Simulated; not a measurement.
# A hop: V_O in AlBO₃

An O vacancy in AlBO₃ (R3̄c), in a supercell of 80 atoms. A path for an O atom between two relaxed sites was found by the nudged elastic band method with five images, the highest of which climbs to the saddle (PBEsol). Points are images; the line only guides the eye.

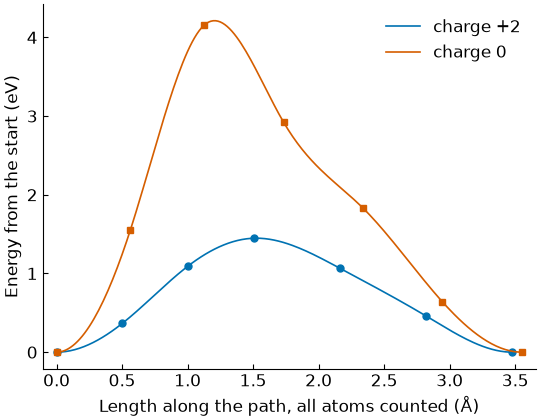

The hop is easiest in charge state +2 and hardest in 0. The barrier in charge state +2 is 1.45 eV, the same both ways to within 0.01 eV. At the highest image the moving O atom is 1.34 Å from its nearest neighbour, a B atom, against 1.34 Å at the start. The barrier in charge state 0 is 4.16 eV, the same both ways to within 0.01 eV. With an assumed attempt frequency of 10¹³ per second, that means practically no hops at 300 K in charge state +2. Charged cells stand in a uniform background. Whether AlBO₃ takes this structure at room conditions isn't tested here.

Unless a measurement is named, the values are calculated.

Run times and hardware (nudged elastic band, PBEsol, Al16B16O47, 79 atoms, k-mesh 1×1×1, cutoff 420 eV), all on 4 threads of Intel Xeon Platinum 8559C (Emerald Rapids), shared host:

| charge | wall time |
| --- | --- |
| +2 | 7.8 min |
| 0 | 5.7 min |
